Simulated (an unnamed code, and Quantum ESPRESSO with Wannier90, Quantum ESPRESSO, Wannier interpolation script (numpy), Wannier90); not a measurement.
# ZrH: Hall conductivities by two programs

The same cell of ZrH goes through two programs. Which numbers are robust?

Calculated with the unnamed code, and Quantum ESPRESSO with Wannier90; PBE, plane waves, spinors with spin–orbit coupling; Wannier interpolation.

## Step 1: The starting structure

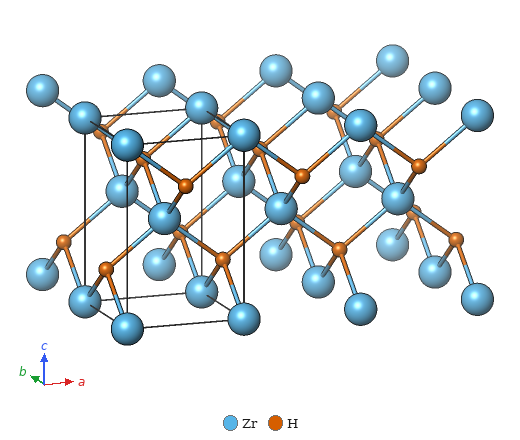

The starting structure, seen slightly off an axis (zirconium blue, hydrogen orange). 3×2×1 cells are drawn. This picture shows the conventional cell, with its axes. Some periodic images of atoms are drawn too.

The cell is taken from the Materials Project. The cell comes from a database of computed structures and need not be a phase that has been made.

## Step 2: The state with spin–orbit coupling, the unnamed code

A spin Hall current needs spin–orbit coupling here, so the states are spinors from the start. The run fixes the density and the energy scale for the windows of the Wannier step. A path through the zone is solved too, as a test for the model.

File input.yaml:

```yaml
crystal:
  lattice:
    - [-1.643908, 1.643908, 2.504399]
    - [1.643908, -1.643908, 2.504399]
    - [1.643908, 1.643908, -2.504399]
  atoms:
    - { symbol: Zr, position: [0.0, 0.0, 0.0] }
    - { symbol: H, position: [0.75, 0.25, 0.5] }
kpoints:
  mp_grid: { grid: [9, 9, 9] }
  band_path:
    path:
      - [0.0, 0.0, 0.0]
      - [0.0, 0.0, 0.5]
      - [0.25, 0.25, 0.25]
      - [0.0, 0.5, 0.0]
      - [0.0, 0.0, 0.0]
      - [0.5, 0.5, -0.5]
    npoints: 15
scf:
  occupations: { method: fermi_dirac, width: 0.05 }
  n_extra_bands: 17
  max_iter: 120
  lower_state_search: "off"
hamiltonian:
  xc: pbe
  pseudopotentials: { kind: paw_fr, paw: { folder: soft_1 } }
magnetization:
  noncollinear: true
  spin_orbit: true
output:
  write_bands: true
  eigenvalues: true
checkpoint:
  write: ck
```

Run with:

```console
> dft run input.yaml --threads 4 --pin off --max-ram 9216MiB --backend cpu --events-out ev --progress --plain --runs-dir out
```

Numbers of over 12 decimals in the logs are rounded to 6 here.

Output:

```text
scf.n_extra_bands = 17 over 13 filled bands (N_el = 13.0): the run solves 30 bands
Engine: dft, aarch64-unknown-linux-gnu
Pseudopotentials: kind: paw_fr
Pseudopotential: Zr, paw, valence charge 12, recommended cutoff 420 eV (normal), soft_1/Zr.paw
Pseudopotential: H, paw, valence charge 1, recommended cutoff 420 eV (normal), soft_1/H.paw
Functional definition: PBE
  parameter kappa = 0.804
[...]
k-point 0: bands = [... 9 lower, 4.2055, 12.2140, 12.2140, 12.8288, 12.8288, 12.8825, 12.8825, 14.3415, ... 13 higher]
  k-point 1: bands = [... 9 lower, 4.5714, 11.8263, 11.8305, 12.5222, 12.5237, 13.0466, 13.0495, 14.3918, ... 13 higher]
  k-point 2: bands = [... 9 lower, 5.4637, 10.5528, 10.5539, 13.3380, 13.3419, 13.4528, 13.4653, 13.6568, ... 13 higher]
  k-point 74: bands = [... 9 lower, 6.7424, 9.5625, 9.5633, 11.9132, 11.9348, 15.9993, 16.0162, 16.5015, ... 13 higher]
[key lines of the parts left out:]
SCF converged after 7 iterations
Magnetization: |M| = 0.0000 μB,  M = (+0.0000, +0.0000, +0.0000) μB
Free energy (F): -4201.260537 eV
Fermi energy:    12.040394 eV
```

Wall time 4 s (4 threads of Arm Neoverse V2, shared host); peak memory 0.43 GiB; 15 s of CPU time.

Numbers from this step:

| Property | Result |
| --- | --- |
| Fermi energy | 12.04 eV |

The run, held to time reversal, converged; its Fermi energy lies at 12.04 eV on this program's zero.

## Step 3: The Wannier set

The dense sums are done on a tight-binding model made from this coarse mesh. The frozen window covers the Fermi energy, where the model has to be best; the outer window reaches high to give the trial orbitals states to project on.

Trial orbitals: Zr 5s, Zr 5p, Zr 4d and H 1s (20 spinor functions). The windows are counted from the Fermi energy of the run before: outer to 43.8 eV above it, frozen to 3.0 eV.

input.yaml, the sections that differ from step 2:

```yaml
kpoints:
  mp_grid: { grid: [9, 9, 9] }
checkpoint:
  read: ck
output:
  wannier:
    kmesh: [6, 6, 6]
    projections:
      - { species: Zr, l: s, shell: 5 }
      - { species: Zr, l: p, shell: 5 }
      - { species: Zr, l: d, shell: 4 }
      - { species: H, l: s, shell: 1 }
    seedname: w
    disentanglement: { window: [4.06, 55.84], frozen_window: [4.06, 15.04] }
# crystal, scf, hamiltonian, magnetization: as in step 2
```

Output:

```text
Zr: the file doesn't list 5p, so it is added from the neutral free atom; the dataset's partial waves leave at most 6.4e-4 of an orbital's norm unspanned inside its sphere
[...]
Crystal: 2 atoms, lattice volume = 27.072 Å³
Basis set: ecut = 420 eV, 549 PW (Γ)
Bands: 30, of which v1, the nominal top of the filled ones, is band 13 counted from 1 (12 counted from 0)
[...]
k-point 0: bands = [... 9 lower, 4.2056, 12.2140, 12.2140, 12.8288, 12.8288, 12.8825, 12.8825, 14.3415, ... 13 higher]
  k-point 1: bands = [... 9 lower, 4.5714, 11.8263, 11.8305, 12.5222, 12.5237, 13.0466, 13.0495, 14.3918, ... 13 higher]
  k-point 2: bands = [... 9 lower, 5.4637, 10.5528, 10.5539, 13.3380, 13.3419, 13.4527, 13.4652, 13.6568, ... 13 higher]
  k-point 74: bands = [... 9 lower, 6.7424, 9.5625, 9.5633, 11.9132, 11.9348, 15.9993, 16.0162, 16.5015, ... 13 higher]
[key lines of the parts left out:]
SCF converged after 2 iterations
Magnetization: |M| = 0.0000 μB,  M = (+0.0000, +0.0000, +0.0000) μB
Free energy (F): -4201.260537 eV
Fermi energy:    12.040390 eV
```

It took 14 s on 4 threads; peak memory 0.78 GiB; 42 s of CPU time.

The run warns that some states missed the solver's threshold; the test on the path below shows whether that reached the model.

The run wrote the overlaps, projections and energies for the next step.

## Step 4: Interpolation on dense meshes

The spin Berry curvature peaks sharply where spin–orbit coupling splits states near the Fermi energy, so the sum is repeated on finer meshes, and a temperature smooths the occupation step.

A script picks the subspace from the projections, lowers the spread by a short descent, and takes spin and orbital operators from the orthonormalised projections. Pairs of states closer than 0.02 eV are damped in the spin and orbital sums (the key broadening serves the optics alone). Meshes are rounded to multiples of the Wannier mesh, and the results are averaged over the point group, which imposes its zeros and equalities. The tops of the windows are set anew from the energies on the Wannier mesh. The key l_leaves_out drops the listed p shells from the orbital operator. 

File berry.in:

```
seed = w
model = projections
fermi_energy = 12.04039
temperature = 300
threads = 4
electrons = 5
meshes = 36 36 36  78 78 78  120 120 120
reduce_mesh = true
outer_window = 4.06 55.20
frozen_window = 4.06 15.04
subspace_iterations = 15
spread_steps = 150
start = atomic
l_leaves_out = 2  # p shells of the metals
broadening = 0.2
plane = -0.5 -0.5 -0.0  1 0 0  0 1 0
plane_points = 61
node_window = 0.2
node_mesh = 14
bands_file = bands.tsv
path = 0 0 0  -0 0 0.5  0.25 0.25 0.25  0 0.5 -0  0 0 0  0.5 0.5 -0.5
check_window = 1.5
```

Run with:

```console
> python berry.py berry.in
```

Output:

```text
Wannier interpolation of Berry-phase quantities

 bands 66, functions 20, k-points 216 (6 6 6), neighbours 10
 states in the outer window: 50 to 57; frozen: 6 to 12
 subspace: Omega_I = 19.5980 A^2 after 15 iterations; least singular value of the projections 8.19e-02; spread descent 150 steps; share on the trial orbitals 0.9838
 total spread 24.3239 A^2
   n      centre (A)                     spread (A^2)
   1    0.5222    0.6571   -0.1497     1.2970
   2   -0.0005    0.0075   -0.0025     1.2942
   3    0.4811   -0.0330    0.4203     1.3494
   4   -0.6153   -0.6383   -0.0166     1.2897
   5   -0.2632    0.0567    0.7818     1.3076
   6   -0.0737    0.0268    0.8844     1.2992
[...]
sums are averaged over 16 operations of the point group (8 with time reversal)
 Fermi level of the model for 5 electrons at 300 K: 12.0198 eV (-21 meV from the typed one)

 bands on the path within 1.5 eV of the Fermi level: miss against the run's own, r.m.s. 9.2 meV, largest 62 meV (608 levels)
 model ready after 24 s

 anomalous Hall conductivity at the Fermi level (S/cm)
   mesh            T = 0: yz          zx          xy    |  T: yz          zx          xy       seconds   points summed
   36   36   36          0.0         0.0         0.0  |         0.0         0.0         0.0       7.8     46656
   78   78   78          0.0         0.0         0.0  |         0.0         0.0         0.0       7.2     42336
  120  120  120          0.0         0.0         0.0  |         0.0         0.0         0.0      22.7    138456
 mesh 36 36 36: spin Hall z:xy x:yz y:zx     -68.8    -119.6     -98.3; orbital    2946.3    2106.5    2852.4; Nernst   0.000   0.000   0.000
 mesh 78 78 78: spin Hall z:xy x:yz y:zx     -68.3    -120.3    -105.1; orbital    2946.3    2106.0    2852.1; Nernst   0.000   0.000   0.000
 mesh 120 120 120: spin Hall z:xy x:yz y:zx     -67.2    -120.9    -105.1; orbital    2946.2    2106.0    2852.2; Nernst   0.000   0.000   0.000
 largest part removed by the averaging on the shifted mesh 36 36 36 (noise of model and mesh): ahc 78, shc 6, ohc 6

 at the Fermi level, T = 300 K: states below 5.000, density of states 1.443 /eV a cell
[...]
plasma energies xx yy zz (eV):    4.016    4.016    5.312
[...]
spin Hall conductivity ((hbar/e) S/cm); rows current, columns field
   x         0.0        0.0        0.0
             0.0        0.0     -120.9
             0.0      105.1        0.0
   y         0.0        0.0      120.9
             0.0        0.0        0.0
          -105.1        0.0        0.0
   z         0.0      -67.2        0.0
            67.2        0.0        0.0
             0.0        0.0        0.0
 orbital (atom-centred) Hall conductivity ((hbar/e) S/cm); rows current, columns field
   x         0.0        0.0        0.0
             0.0        0.0     2106.0
             0.0    -2852.2        0.0
   y         0.0        0.0    -2106.0
             0.0        0.0        0.0
          2852.2        0.0        0.0
   z         0.0     2946.2        0.0
         -2946.2        0.0        0.0
             0.0        0.0        0.0
 Berry curvature dipole D_ab:   0.0000  -0.0331   0.0000  -0.0331   0.0000   0.0000   0.0000   0.0000   0.0000

[...]
curvature map on 61 x 61 points: largest |Omega| x y z (A^2)       23.6       16.6        9.4

 touching points of neighbouring bands within 0.2 eV: 10 found (2 s; the search isn't exhaustive)
    k (fractional)              lower band  E-EF (eV)  Chern number
   0.0000   0.0000   0.0000        3       0.194 line or unresolved
   0.0638  -0.0192   0.0212        3       0.190 line or unresolved
  -0.2097   0.3277   0.1734        5      -0.195 line or unresolved
   0.3947  -0.1445  -0.3594        5      -0.025 line or unresolved
   0.2641  -0.2282  -0.1937        5       0.171 line or unresolved
   0.3997   0.4118  -0.4056        5      -0.076 line or unresolved
  -0.3333  -0.3333   0.3333        5      -0.067 line or unresolved
  -0.5000  -0.5000   0.5000        5       0.018 line or unresolved
   0.4761   0.4844  -0.4822        5       0.012 line or unresolved
  -0.3798  -0.4128   0.3956        5      -0.093 line or unresolved

 done after 66 s
```

Elapsed: 66 s, on 4 threads; peak memory 0.73 GiB.

Counting electrons on the dense mesh moves the Fermi energy by -21 meV from the typed one; the mesh and smearing of the self-consistent run and the miss of the model all enter. All sums of the script use the moved value.

The model follows the run's bands within 1.5 eV of the Fermi energy to 9.2 meV r.m.s. and 62 meV at worst, inside the 50 and 400 meV that were set as limits.

On the meshes from coarse to fine the spin Hall component z:xy at 300 K reads -69, -68 and -67 (hbar/e) S/cm. The last step changes it by about 2 %, so at the Fermi energy the sum has settled for this model.

T = 300 K, mesh [120, 120, 120]. Table of spin Hall conductivity by shift of the Fermi energy, zero at the neutral filling; values in (hbar/e) S/cm:

| shift of the Fermi energy (eV) | z:xy | x:yz | y:zx |
| --- | --- | --- | --- |
| -1.4 | 63.2 | 69.1 | 56.0 |
| -1.2 | 55.2 | 80.3 | 48.7 |
| -1.0 | 30.4 | 92.6 | 46.4 |
| -0.8 | 108 | 106 | 23 |
| -0.6 | -42.5 | 4.90 | 32.1 |
| -0.4 | -120 | -120 | -42.2 |
| -0.2 | -121 | -120 | -114 |
| 0.0 | -67.2 | -121 | -105 |
| 0.2 | -73.8 | -149 | -133 |
| 0.4 | -170 | -244 | -271 |
| 0.6 | -482 | -414 | -431 |
| 0.8 | -585 | -427 | -456 |
| 1.0 | -514 | -580 | -645 |
| 1.2 | -414 | -241 | -296 |
| 1.4 | -241 | -106 | -179 |

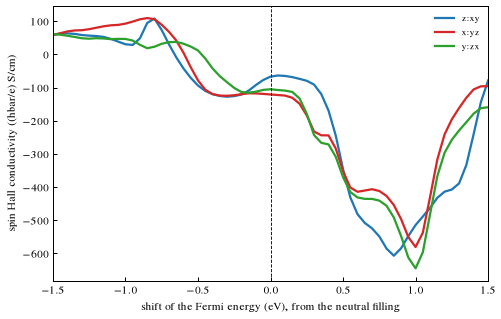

Spin Hall conductivity against shift of the Fermi energy.

## Step 5: Self-consistent run, Quantum ESPRESSO

The second program starts from the same cell.

File scf.in:

```
&control
  calculation = 'scf', prefix = 'w', outdir = './tmp', pseudo_dir = './pseudo'
/
&system
  ibrav = 0, nat = 2, ntyp = 2
  ecutwfc = 61
  occupations = 'smearing', smearing = 'fd', degauss = 0.003675
  nbnd = 31
  noncolin = .true., lspinorb = .true.
/
&electrons
  conv_thr = 1e-09, mixing_beta = 0.4, mixing_mode = 'plain', electron_maxstep = 100
/
CELL_PARAMETERS angstrom
 -1.64390800 1.64390800 2.50439900
 1.64390800 -1.64390800 2.50439900
 1.64390800 1.64390800 -2.50439900
ATOMIC_SPECIES
 Zr 1.0 Zr.upf
 H 1.0 H.upf
ATOMIC_POSITIONS crystal
 Zr 0.00000000 0.00000000 0.00000000
 H 0.75000000 0.25000000 0.50000000
K_POINTS automatic
 9 9 9 0 0 0
```

Run with:

```console
> OMP_NUM_THREADS=1 mpirun -n 4 pw.x -nk 4 -in scf.in > scf.out
```

Output:

```text
[excerpt: banner, timings and solver notes left out]
Program PWSCF v.7.5 starts
     bravais-lattice index     =            0
     lattice parameter (alat)  =       6.4575  a.u.
     unit-cell volume          =     182.6901 (a.u.)^3
     number of atoms/cell      =            2
     number of atomic types    =            2
     number of electrons       =        13.00
     number of Kohn-Sham states=           31
[...]
Called by electrons:
     Called by c_bands:
     Called by *egterg:
     Called by h_psi:
     General routines
     Parallel routines
=------------------------------------------------------------------------------=
   JOB DONE.
=------------------------------------------------------------------------------=
=------------------------------------------------------------------------------=
   JOB DONE.
=------------------------------------------------------------------------------=
[key lines of the parts left out:]
!    total energy              =    -102.45675734 Ry
the Fermi energy is    12.1695 ev
convergence has been achieved in   9 iterations
```

This step gave:

- Fermi energy: 12.17 eV

The run, held to time reversal, converged; its Fermi energy lies at 12.17 eV on this program's zero.

## Step 6: States on the Wannier mesh

This interface needs every point of a uniform mesh, without symmetry, and many empty states for the outer window.

File nscf.in:

```
&control
  calculation = 'nscf', prefix = 'w', outdir = './tmp', pseudo_dir = './pseudo', verbosity = 'low'
/
&system
  ibrav = 0, nat = 2, ntyp = 2
  ecutwfc = 61
  occupations = 'smearing', smearing = 'fd', degauss = 0.003675
  nbnd = 50
  noncolin = .true., lspinorb = .true.
  nosym = .true., noinv = .true.
/
&electrons
  conv_thr = 1e-09, mixing_beta = 0.4, mixing_mode = 'plain', electron_maxstep = 100, diago_full_acc = .true.
/
CELL_PARAMETERS angstrom
 -1.64390800 1.64390800 2.50439900
 1.64390800 -1.64390800 2.50439900
 1.64390800 1.64390800 -2.50439900
ATOMIC_SPECIES
 Zr 1.0 Zr.upf
 H 1.0 H.upf
ATOMIC_POSITIONS crystal
 Zr 0.00000000 0.00000000 0.00000000
 H 0.75000000 0.25000000 0.50000000
K_POINTS crystal
216
 0.0000000000 0.0000000000 0.0000000000 0.00462963
 0.0000000000 0.0000000000 0.1666666667 0.00462963
 0.0000000000 0.0000000000 0.3333333333 0.00462963
 ... (the rest of the uniform mesh)
```

Run with:

```console
> OMP_NUM_THREADS=1 mpirun -n 4 pw.x -nk 4 -in nscf.in > nscf.out
```

Output:

```text
[excerpt: banner, timings and solver notes left out]
[banner, memory and clock lines left out]
     bravais-lattice index     =            0
     lattice parameter (alat)  =       6.4575  a.u.
     unit-cell volume          =     182.6901 (a.u.)^3
     number of atoms/cell      =            2
     number of atomic types    =            2
     number of electrons       =        13.00
     number of Kohn-Sham states=           50
     kinetic-energy cutoff     =      61.0000  Ry
     charge density cutoff     =     244.0000  Ry
[...]
Dense  grid:    11675 G-vectors     FFT dimensions: (  36,  36,  36)
     The potential is recalculated from file :
     ./tmp/w.save/charge-density
     Starting wfcs are   22 randomized atomic wfcs +   28 random wfcs
     Band Structure Calculation
     End of band structure calculation
     Number of k-points >= 100: set verbosity='high' to print the bands.
     the Fermi energy is    12.1566 ev
     (compare with:    12.1695 eV, computed in scf)
     XML data file, pseudopotentials, collected wavefunctions
```

## Step 7: Overlaps, projections and spin matrices

Overlaps between neighbouring points give spreads and the position operator; the spin matrices serve the spin current.

File pw2wan.in:

```
&inputpp
  outdir = './tmp', prefix = 'w', seedname = 'w'
  write_mmn = .true., write_amn = .true., write_spn = .true., spn_formatted = .true.
/
```

Run with:

```console
> OMP_NUM_THREADS=1 mpirun -n 4 pw2wannier90.x -in pw2wan.in > pw2wannier90.out
```

Output:

```text
[excerpt: banner, timings and solver notes left out]
[banner, memory and clock lines left out]
     Reading nscf_save data
     ./tmp/w.save/
     IMPORTANT: XC functional enforced from input :
     Exchange-correlation= PBE
                           (   1   4   3   4   0   0   0)
     Any further DFT definition will be discarded
     Please, verify this is what you really want
     Reading collected, re-writing distributed wavefunctions
      Spin CASE ( non-collinear )
  Wannier mode is: standalone
  -----------------
  *** Reading nnkp
  -----------------
[...]
0.000000    0.000000    0.000000  1  1  1    1.000000
[... cut ...]
  *** Compute  A projections
  Number of local k points =      216
  AMN calculated
  ---------------
  *** Compute  M
  ---------------
  Number of local k points =      216
  MMN calculated
  ------------------
  *** Compute  Spin
  ------------------
  Number of local k points =      216
  SPIN calculated
  *** Orbital terms are not computed
  *** SHC terms are not computed
  ----------------
  *** Write bands
  ----------------
  *** Plot info is not printed
  *** Parity info is not printed
  ------------
  *** Stop pp
  ------------
     Internal routines:
     Internal routines:
```

## Step 8: Wannier90

Wannier90 first disentangles the subspace, then fixes the gauge.

File w.win:

```
num_wann = 20
num_bands = 42
exclude_bands = 1-8
dis_win_max = 43.36
dis_froz_max = 15.17
dis_num_iter = 200
dis_conv_tol = 1e-7
dis_mix_ratio = 0.8
num_iter = 200
conv_tol = 1e-6
conv_window = 4
num_print_cycles = 50
guiding_centres = true
spinors = true
spn_formatted = true
write_u_matrices = true
begin projections
f=0.000000,0.000000,0.000000:s;p;d
f=0.750000,0.250000,0.500000:s
end projections
begin unit_cell_cart
ang
 -1.64390800 1.64390800 2.50439900
 1.64390800 -1.64390800 2.50439900
 1.64390800 1.64390800 -2.50439900
end unit_cell_cart
begin atoms_frac
Zr 0.00000000 0.00000000 0.00000000
H 0.75000000 0.25000000 0.50000000
end atoms_frac
mp_grid = 6 6 6
begin kpoints
 0.0000000000 0.0000000000 0.0000000000
 0.0000000000 0.0000000000 0.1666666667
 0.0000000000 0.0000000000 0.3333333333
 ... (the rest of the uniform mesh)
end kpoints
```

Run with:

```console
> OMP_NUM_THREADS=1 mpirun -n 4 wannier90.x w > wannier90.out
```

Output:

```text
[excerpt: banners, tables of k-points and intermediate centres left out]
                                    SYSTEM
                                    ------
                              Lattice Vectors (Ang)
                    a_1    -1.643908   1.643908   2.504399
                    a_2     1.643908  -1.643908   2.504399
                    a_3     1.643908   1.643908  -2.504399
                   Unit Cell Volume:      27.07189  (Ang^3)
                        Reciprocal-Space Vectors (Ang^-1)
                    b_1    -0.000000   1.911051   1.254430
[...]
 All done: wannier90 exiting
```

Numbers from this step:

| Property | Result |
| --- | --- |
| gauge-invariant spread | 22.22 Å² |
| diagonal spread | 0.009567 Å² |
| off-diagonal spread | 4.660 Å² |
| total spread | 26.89 Å² |

Interpolated by postw90 (geninterp) along a path through the zone, the model misses the run's bands near the Fermi energy by 5.5 meV r.m.s. (28 meV at most).

(Continued in part 2 of 2.)

[Logs and program files are shortened in this print: banners, set-up blocks, solver, clock and traceback lines can be left out without a mark of their own.]

[Logs are printed without paths, hosts, clocks, repeated set-up lines and the standing remarks that a program may print on its own settings, such as how far it seeks lower states.]

[Hosts, paths, dates, database ids (printed as entryN), source tags and the programs' standing remarks are cut or masked in the printed files.]

[Where a cell is said to come from a database of computed structures, the database is the Materials Project.]

[Lattice constants of own cells that a recipe calls measured were typed without a cited source.]
